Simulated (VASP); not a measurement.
# Sr3Ru2O7: cell size against the level of theory

Aim: relax Sr3Ru2O7 at several levels and hold each cell against experiment. The levels: LDA, PBEsol, r2SCAN, r2SCAN + rVV10, PBEsol + D3(BJ), optB86b-vdW, BLYP + D3(BJ) and AM05. The start is a cell from a database of measured crystal structures.

Method: LDA, no spin polarisation; plane waves and PAW (Sr_sv, Ru_pv, O), in the first sound run; inputs show where later runs differ, in VASP 6.6.1.

Experimental background.

For Sr3Ru2O7, n=2 Ruddlesden-Popper, tetragonal description (image-furnace grown single crystal, 4 K), “Temperature dependent bilayer ferromagnetism in Sr3Ru2O7” (2006, arxiv:cond-mat/0601134) gives, by neutron diffraction: lattice constant a (a = b, tetragonal I4/mmm cell) 3.87 ± 0.01 Å [Averaged tetragonal I4/mmm description that ignores the RuO6 octahedral rotation …]; lattice constant c (c, tetragonal I4/mmm cell) 20.77 ± 0.05 Å [Averaged tetragonal I4/mmm description that ignores the RuO6 octahedral rotation …].

This is a report of a sequence of runs, with most program output left out.

## 1. The structure

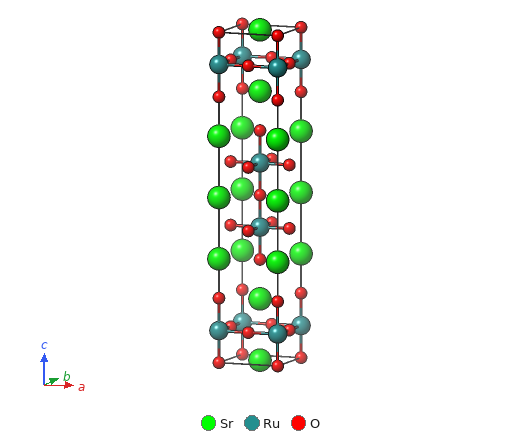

Start, viewed slightly off an axis; strontium green, ruthenium teal, oxygen red. This picture shows the conventional cell, with its axes. Some periodic images of atoms are drawn too.

As a file:

```cif
data_structure
_symmetry_space_group_name_H-M 'I4/mmm'
_symmetry_Int_Tables_number 139
_cell_length_a 3.8903
_cell_length_b 3.8903
_cell_length_c 20.5520
_cell_angle_alpha 90.000
_cell_angle_beta 90.000
_cell_angle_gamma 90.000
_cell_volume 311.04
loop_
_atom_site_label
_atom_site_type_symbol
_atom_site_symmetry_multiplicity
_atom_site_Wyckoff_symbol
_atom_site_fract_x
_atom_site_fract_y
_atom_site_fract_z
_atom_site_occupancy
Sr1 Sr 2 b 0.50000 0.50000 0.00000 1
Sr2 Sr 4 e 0.50000 0.50000 0.81440 1
Ru1 Ru 4 e 0.50000 0.50000 0.59720 1
O1 O 2 a 0.00000 0.00000 0.00000 1
O2 O 4 e 0.50000 0.50000 0.69520 1
O3 O 8 g 0.50000 0.00000 0.59610 1
```

## 2. Relaxation with LDA

The start need not lie at this functional's minimum. ISIF = 3 frees volume, shape and positions, and EDIFFG sets the threshold on forces and stress at which the search stops. LDA, the lowest rung, knows the local density alone.

INCAR

```
SYSTEM = Sr3Ru2O7
PREC = Accurate
ENCUT = 560
EDIFF = 1E-06
NELM = 100
ISMEAR = -1
SIGMA = 0.05
LREAL = .FALSE.
ALGO = Normal
GGA = CA
NBANDS = 62
LASPH = .TRUE.
LORBIT = 11
LWAVE = .FALSE.
LCHARG = .FALSE.
KPAR = 8
IBRION = 2
NSW = 60
ISIF = 3
EDIFFG = -0.01
```

POSCAR

```
Sr3Ru2O7
1.0
    0.0000000000     -3.8903000000      0.0000000000
   -3.8903000000      0.0000000000      0.0000000000
    1.9451500000     -1.9451500000    -10.2759950000
Sr Ru O
3 2 7
Direct
    0.5000000000      0.5000000000      0.0000000000
    0.3144000000      0.6856000000      0.3712000000
    0.6856000000      0.3144000000      0.6288000000
    0.0972000000      0.9028000000      0.8056000000
    0.9028000000      0.0972000000      0.1944000000
    0.0000000000      0.0000000000      0.0000000000
    0.1952000000      0.8048000000      0.6096000000
    0.8048000000      0.1952000000      0.3904000000
    0.5961000000      0.9039000000      0.8078000000
    0.0961000000      0.4039000000      0.8078000000
    0.4039000000      0.0961000000      0.1922000000
    0.9039000000      0.5961000000      0.1922000000
```

KPOINTS

```
Automatic mesh
0
Gamma
5 5 5
0 0 0
```

Potentials, in the order of the species: Sr_sv, Ru_pv and O (PBE family, release 64).

The run is started by

```sh
$ mpirun -np 8 vasp_std
```

The job ended after 7.6 min (8 MPI ranks of AMD EPYC 7R43, shared host; peak memory 2.8 GiB).

This run has no spin polarisation, although Ru can carry a moment. The PAW data sets were made with PBE, though LDA sets exist; this is a small mismatch. The run keeps the 16 symmetry operations of its start, so it cannot find a distortion of lower symmetry.

Step by step:

| step | energy less that of the first step (eV) | largest force (eV/Å) | pressure (GPa) | volume (Å³) |
| --- | --- | --- | --- | --- |
| 1 | 0.0000 | 0.2415 | -6.70 | 155.52 |
| 2 | -0.0167 | 0.6308 | 8.32 | 143.63 |
| 3 | -0.1542 | 0.3982 | 0.40 | 149.20 |
| 4 | -0.1709 | 0.1768 | 0.10 | 149.26 |
| 5 | -0.1711 | 0.1768 | 0.07 | 149.27 |
| 6 | -0.1761 | 0.1140 | -0.17 | 149.40 |
| 7 | -0.1770 | 0.1680 | -0.33 | 149.48 |
| 8 | -0.1803 | 0.0959 | -0.08 | 149.24 |
| 9 | -0.1812 | 0.0481 | 0.26 | 148.90 |
| 10 | -0.1814 | 0.0354 | 0.17 | 148.98 |
| 11 | -0.1818 | 0.0417 | -0.01 | 149.15 |
| 12 | -0.1819 | 0.0482 | -0.10 | 149.24 |
| 13 | -0.1821 | 0.0083 | -0.01 | 149.19 |

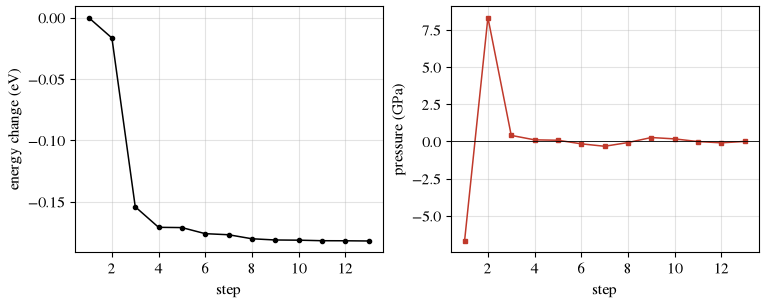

Energy and pressure along the relaxation.

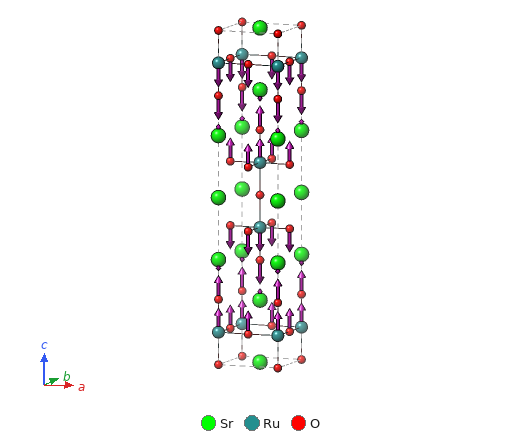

Displacements in the relaxation, exaggerated, measured against the changing cell; the longest in the cell stands for 0.04 Å. Some periodic images of atoms are drawn too.

```csv
"conventional cell, symmetrised",before,after,change
a (Å),3.890,3.819,-1.8 %
b (Å),3.890,3.819,-1.8 %
c (Å),20.552,20.459,-0.5 %
volume (Å³/atom),12.96,12.43,-4.1 %
```

The atoms that moved most (Å, as changes of fractional coordinates times the final cell):

```csv
atom,dx,dy,dz,length
O8,0.000,0.000,-0.036,0.036
O7,0.000,0.000,0.036,0.036
O10,0.000,0.000,0.035,0.035
O9,0.000,0.000,0.035,0.035
O12,0.000,0.000,-0.035,0.035
O11,0.000,0.000,-0.035,0.035
Ru5,0.000,0.000,-0.034,0.034
Ru4,0.000,0.000,0.034,0.034
```

Final coordinates:

```xyz
12
Lattice="0.0000 -3.8190 0.0000 -3.8190 0.0000 0.0000 1.9095 -1.9095 -10.2293" Properties=species:S:1:pos:R:3 pbc="T T T"
Sr   -1.9095   -1.9095    0.0000
Sr   -1.9095   -1.9095   -3.8063
Sr    0.0000   -3.8190   -6.4230
Ru   -1.9095   -1.9095   -8.2071
Ru    0.0000   -3.8190   -2.0221
O     0.0000    0.0000    0.0000
O    -1.9095   -1.9095   -6.1994
O     0.0000   -3.8190   -4.0298
O    -1.9095   -3.8190   -8.2280
O     0.0000   -1.9095   -8.2280
O     0.0000   -1.9095   -2.0012
O    -1.9095   -3.8190   -2.0012
```

This step gave:

```yaml
electrons: 100
bands: 62
irreducible_k_points: 18
symmetry_operations: 16
free_energy_toten: -92.7974 eV
energy_at_zero_smearing: -92.7474 eV
fermi_energy: 5.716 eV
pressure: -0.006032 GPa
metallic: yes
scf_cycles_over_all_ionic_steps: 103
```

It ends with a largest force of 0.008 eV/Å and a pressure of -0.01 GPa. The volume lies -4.1 % from that of the database's start, which holds the thermal and zero-point expansion of its experiment. LDA is known to overbind. The conventional cell has a = 3.819 and c = 20.459 Å.

## 3. Relaxation with PBEsol

This step: PBEsol, no spin polarisation; plane waves and PAW (Sr_sv, Ru_pv, O) (VASP 6.6.1).

PBEsol restores the gradient expansion of exchange and is tuned for the cells of solids.

INCAR, as its differences from that of step 2:

```diff
@@ -9,3 +9,3 @@
 ALGO = Normal
-GGA = CA
+GGA = PS
 NBANDS = 62
```

POSCAR is that of step 2.

KPOINTS is that of step 2.

The run is started by

```sh
$ mpirun -np 8 vasp_std
```

Run time: 8.9 min. Hardware: 8 MPI ranks; peak memory 3.1 GiB.

The PAW data sets were made with PBE, which is usual practice but a small mismatch for other functionals.

The steps of the relaxation:

| step | energy less that of the first step (eV) | largest force (eV/Å) | pressure (GPa) | volume (Å³) |
| --- | --- | --- | --- | --- |
| 1 | 0.0000 | 0.2919 | -2.07 | 155.52 |
| 2 | -0.0421 | 0.1869 | 1.95 | 151.78 |
| 3 | -0.0457 | 0.2131 | 1.03 | 152.56 |
| 4 | -0.0560 | 0.1127 | -0.16 | 153.52 |
| 5 | -0.0561 | 0.1121 | -0.07 | 153.45 |
| 6 | -0.0600 | 0.0990 | -0.19 | 153.51 |
| 7 | -0.0627 | 0.1420 | -0.32 | 153.61 |
| 8 | -0.0649 | 0.0283 | -0.01 | 153.29 |
| 9 | -0.0650 | 0.0248 | 0.11 | 153.17 |
| 10 | -0.0650 | 0.0218 | 0.11 | 153.18 |
| 11 | -0.0652 | 0.0252 | 0.00 | 153.27 |
| 12 | -0.0652 | 0.0275 | -0.07 | 153.33 |
| 13 | -0.0652 | 0.0271 | -0.05 | 153.31 |
| 14 | -0.0652 | 0.0051 | -0.02 | 153.29 |

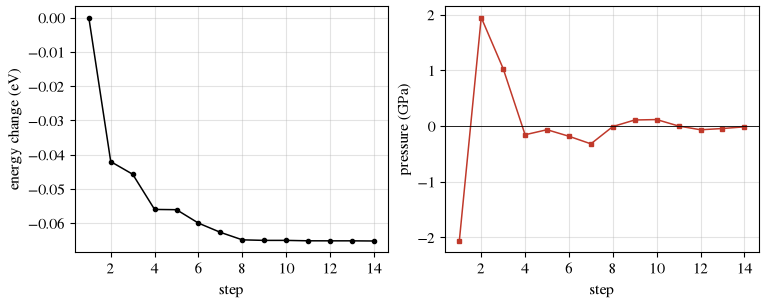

Energy and pressure along the relaxation.

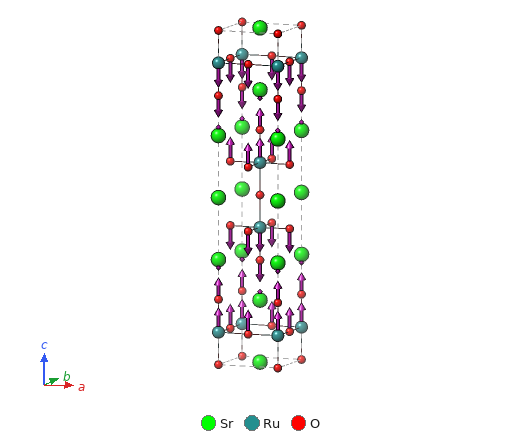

Displacements in the relaxation, exaggerated, measured against the changing cell; the longest in the cell stands for 0.04 Å. Some periodic images of atoms are drawn too.

```
conventional cell, symmetrised  before   after  change
                         a (Å)   3.890   3.850  -1.0 %
                         b (Å)   3.890   3.850  -1.0 %
                         c (Å)  20.552  20.679  +0.6 %
              volume (Å³/atom)   12.96   12.77  -1.4 %
```

The atoms that moved most (Å, as changes of fractional coordinates times the final cell):

```csv
atom,dx,dy,dz,length
O10,0.000,0.000,0.037,0.037
O9,0.000,0.000,0.037,0.037
O12,0.000,0.000,-0.037,0.037
O11,0.000,0.000,-0.037,0.037
Ru5,0.000,0.000,-0.035,0.035
Ru4,0.000,0.000,0.035,0.035
O8,0.000,0.000,-0.033,0.033
O7,0.000,0.000,0.033,0.033
```

Final coordinates:

```
Sr Ru O
1.0
     0.00000   -3.85047    0.00000
    -3.85047    0.00000    0.00000
     1.92523   -1.92523  -10.33952
Sr Ru O
3 2 7
Direct
  0.50000 0.50000 0.00000
  0.31397 0.68603 0.37206
  0.68603 0.31397 0.62794
  0.09889 0.90111 0.80223
  0.90111 0.09889 0.19777
  0.00000 0.00000 0.00000
  0.19679 0.80321 0.60641
  0.80321 0.19679 0.39359
  0.59790 0.90210 0.80421
  0.09790 0.40210 0.80421
  0.40210 0.09790 0.19579
  0.90210 0.59790 0.19579
```

Numbers from this step:

```
free energy (TOTEN)             : -86.7842 eV
energy at zero smearing         : -86.7324 eV
Fermi energy                    : 5.625 eV
pressure                        : -0.01665 GPa
SCF cycles over all ionic steps : 104
```

It ends at 12.77 Å³/atom, -1.4 % from the start, with -0.02 GPa left. The conventional cell has a = 3.850 and c = 20.679 Å.

## 4. Relaxation with r2SCAN

This step: r2SCAN, no spin polarisation; plane waves and PAW (Sr_sv, Ru_pv, O) (VASP 6.6.1).

r2SCAN adds the kinetic-energy density, costs more than a GGA and is run with LASPH.

INCAR, as its differences from that of step 3:

```diff
@@ -9,5 +9,5 @@
 ALGO = Normal
-GGA = PS
+METAGGA = R2SCAN
+LASPH = .TRUE.
 NBANDS = 62
-LASPH = .TRUE.
 LORBIT = 11
```

POSCAR is that of step 3.

KPOINTS is that of step 3.

The run is started by

```sh
$ mpirun -np 8 vasp_std
```

The job ended after 31 min (8 MPI ranks; peak memory 3.2 GiB; 4 h of CPU time).

Relaxation path:

```csv
step,energy less that of the first step (eV),largest force (eV/Å),pressure (GPa),volume (Å³)
1,0.0000,0.4130,1.18,155.52
2,-0.0382,0.1499,-1.36,157.66
3,-0.0393,0.1650,-1.00,157.34
4,-0.0458,0.1223,0.55,155.96
5,-0.0465,0.1233,0.18,156.28
6,-0.0499,0.0895,0.15,156.30
7,-0.0539,0.0744,0.10,156.35
8,-0.0539,0.0702,0.10,156.35
9,-0.0542,0.0096,-0.27,156.62
10,-0.0542,0.0179,-0.15,156.54
11,-0.0543,0.0174,0.09,156.28
12,-0.0544,0.0044,0.00,156.37
```

| conventional cell, symmetrised | before | after | change |
| --- | --- | --- | --- |
| a (Å) | 3.890 | 3.874 | -0.4 % |
| b (Å) | 3.890 | 3.874 | -0.4 % |
| c (Å) | 20.552 | 20.837 | +1.4 % |
| volume (Å³/atom) | 12.96 | 13.03 | +0.5 % |

The atoms that moved most (Å, as changes of fractional coordinates times the final cell):

```
atom     dx     dy      dz  length
 O11  0.000  0.000  -0.036   0.036
 O12  0.000  0.000  -0.036   0.036
  O9  0.000  0.000   0.036   0.036
 O10  0.000  0.000   0.036   0.036
 Ru5  0.000  0.000  -0.032   0.032
 Ru4  0.000  0.000   0.032   0.032
  O7  0.000  0.000   0.028   0.028
  O8  0.000  0.000  -0.028   0.028
```

Final coordinates:

```xyz
12
Lattice="0.0000 -3.8742 0.0000 -3.8742 0.0000 0.0000 1.9371 -1.9371 -10.4185" Properties=species:S:1:pos:R:3 pbc="T T T"
Sr   -1.9371   -1.9371    0.0000
Sr   -1.9371   -1.9371   -3.8730
Sr    0.0000   -3.8742   -6.5455
Ru   -1.9371   -1.9371   -8.3607
Ru    0.0000   -3.8742   -2.0578
O     0.0000    0.0000    0.0000
O    -1.9371   -1.9371   -6.3234
O     0.0000   -3.8742   -4.0951
O    -1.9371   -3.8742   -8.3802
O     0.0000   -1.9371   -8.3802
O     0.0000   -1.9371   -2.0383
O    -1.9371   -3.8742   -2.0383
```

It ends at 13.03 Å³/atom, +0.5 % from the start, with 0.00 GPa left. The conventional cell has a = 3.874 and c = 20.837 Å.

## 5. Relaxation with r2SCAN + rVV10

This step: r2SCAN with rVV10, no spin polarisation; plane waves and PAW (Sr_sv, Ru_pv, O) (VASP 6.6.1).

LUSE_VDW switches on a nonlocal correlation term for dispersion.

INCAR, as its differences from that of step 4:

```diff
@@ -10,2 +10,6 @@
 METAGGA = R2SCAN
+LUSE_VDW = .TRUE.
+IVDW_NL = 2
+BPARAM = 11.95
+CPARAM = 0.0093
 LASPH = .TRUE.
```

POSCAR is that of step 4.

KPOINTS is that of step 4.

The run is started by

```sh
$ mpirun -np 8 vasp_std
```

The job ended after 35 min (8 MPI ranks; peak memory 5.4 GiB; 4.5 h of CPU time).

Step by step:

| step | energy less that of the first step (eV) | largest force (eV/Å) | pressure (GPa) | volume (Å³) |
| --- | --- | --- | --- | --- |
| 1 | 0.0000 | 0.4164 | -0.22 | 155.52 |
| 2 | -0.0418 | 0.1584 | 0.02 | 155.11 |
| 3 | -0.0418 | 0.1545 | 0.03 | 155.10 |
| 4 | -0.0458 | 0.1198 | 0.00 | 155.13 |
| 5 | -0.0467 | 0.1812 | -0.02 | 155.15 |
| 6 | -0.0491 | 0.1321 | -0.04 | 155.15 |
| 7 | -0.0521 | 0.0088 | -0.12 | 155.16 |
| 8 | -0.0521 | 0.0077 | 0.01 | 155.04 |

```
conventional cell, symmetrised  before   after  change
                         a (Å)   3.890   3.864  -0.7 %
                         b (Å)   3.890   3.864  -0.7 %
                         c (Å)  20.552  20.765  +1.0 %
              volume (Å³/atom)   12.96   12.92  -0.3 %
```

The atoms that moved most (Å, as changes of fractional coordinates times the final cell):

| atom | dx | dy | dz | length |
| --- | --- | --- | --- | --- |
| O10 | 0.000 | 0.000 | 0.034 | 0.034 |
| O9 | 0.000 | 0.000 | 0.034 | 0.034 |
| O12 | 0.000 | 0.000 | -0.034 | 0.034 |
| O11 | 0.000 | 0.000 | -0.034 | 0.034 |
| Ru5 | 0.000 | 0.000 | -0.032 | 0.032 |
| Ru4 | 0.000 | 0.000 | 0.032 | 0.032 |
| O7 | 0.000 | 0.000 | 0.031 | 0.031 |
| O8 | 0.000 | 0.000 | -0.031 | 0.031 |

Final coordinates:

```cif
data_structure
_symmetry_space_group_name_H-M 'P 1'
_symmetry_Int_Tables_number 1
_cell_length_a 3.8643
_cell_length_b 3.8643
_cell_length_c 10.7360
_cell_angle_alpha 100.368
_cell_angle_beta 79.632
_cell_angle_gamma 90.000
_cell_volume 155.04
loop_
_atom_site_label
_atom_site_type_symbol
_atom_site_fract_x
_atom_site_fract_y
_atom_site_fract_z
_atom_site_occupancy
Sr1 Sr 0.50000 0.50000 0.00000 1
Sr2 Sr 0.31407 0.68593 0.37185 1
Sr3 Sr 0.68593 0.31407 0.62815 1
Ru4 Ru 0.09873 0.90127 0.80254 1
Ru5 Ru 0.90127 0.09873 0.19746 1
O6 O 0.00000 0.00000 0.00000 1
O7 O 0.19670 0.80330 0.60660 1
O8 O 0.80330 0.19670 0.39340 1
O9 O 0.59774 0.90226 0.80453 1
O10 O 0.09774 0.40226 0.80453 1
O11 O 0.40226 0.09774 0.19547 1
O12 O 0.90226 0.59774 0.19547 1
```

It ends at 12.92 Å³/atom, -0.3 % from the start, with 0.01 GPa left. The conventional cell has a = 3.864 and c = 20.765 Å. Against plain r2SCAN, the dispersion term moves a by -0.3 % and c by -0.3 %.

## 6. Relaxation with PBEsol + D3(BJ)

This step: PBEsol with D3(BJ), no spin polarisation; plane waves and PAW (Sr_sv, Ru_pv, O) (VASP 6.6.1).

A dispersion term adds the long-range attraction that semilocal functionals lack. D3 with Becke-Johnson damping keeps a finite attraction at short range.

INCAR, as its differences from that of step 5:

```diff
@@ -9,9 +9,6 @@
 ALGO = Normal
-METAGGA = R2SCAN
-LUSE_VDW = .TRUE.
-IVDW_NL = 2
-BPARAM = 11.95
-CPARAM = 0.0093
+GGA = PS
+IVDW = 12
+NBANDS = 62
 LASPH = .TRUE.
-NBANDS = 62
 LORBIT = 11
```

POSCAR is that of step 5.

KPOINTS is that of step 5.

The run is started by

```sh
$ mpirun -np 8 vasp_std
```

It took 7.3 min on 8 MPI ranks; peak memory 3.2 GiB; 58 min of CPU time.

It ends at 12.53 Å³/atom, -3.3 % from the start, with 0.02 GPa left. The conventional cell has a = 3.829 and c = 20.516 Å. Against plain PBEsol, the dispersion term moves a by -0.6 % and c by -0.8 %.

## 7. Relaxation with optB86b-vdW

This step: optB86b-vdW, no spin polarisation; plane waves and PAW (Sr_sv, Ru_pv, O) (VASP 6.6.1).

optB86b-vdW pairs nonlocal correlation with a less repulsive exchange of B86b form.

INCAR, as its differences from that of step 6:

```diff
@@ -9,6 +9,9 @@
 ALGO = Normal
-GGA = PS
-IVDW = 12
+GGA = MK
+AGGAC = 0
+LUSE_VDW = .TRUE.
+PARAM1 = 0.1234
+PARAM2 = 1
+LASPH = .TRUE.
 NBANDS = 62
-LASPH = .TRUE.
 LORBIT = 11
```

POSCAR is that of step 6.

KPOINTS is that of step 6.

The run is started by

```sh
$ mpirun -np 8 vasp_std
```

Wall time 22 min (8 MPI ranks); peak memory 6.2 GiB.

(Continued in part 2 of 2.)

[Lines on the potential files, build, host, timing and source positions are cut from VASP's logs without a mark.]

[Logs are printed without paths, hosts, clocks, repeated set-up lines and the standing remarks that a program may print on its own settings, such as how far it seeks lower states.]

[Hosts, paths, dates, database ids (printed as entryN), source tags and the programs' standing remarks are cut or masked in the printed files.]

[A measured line is paired with the nearest computed mode of its activity, which favours agreement.]

[In band tables of VASP the shares of atoms and orbitals are scaled to a sum of 1 inside the atoms' spheres.]
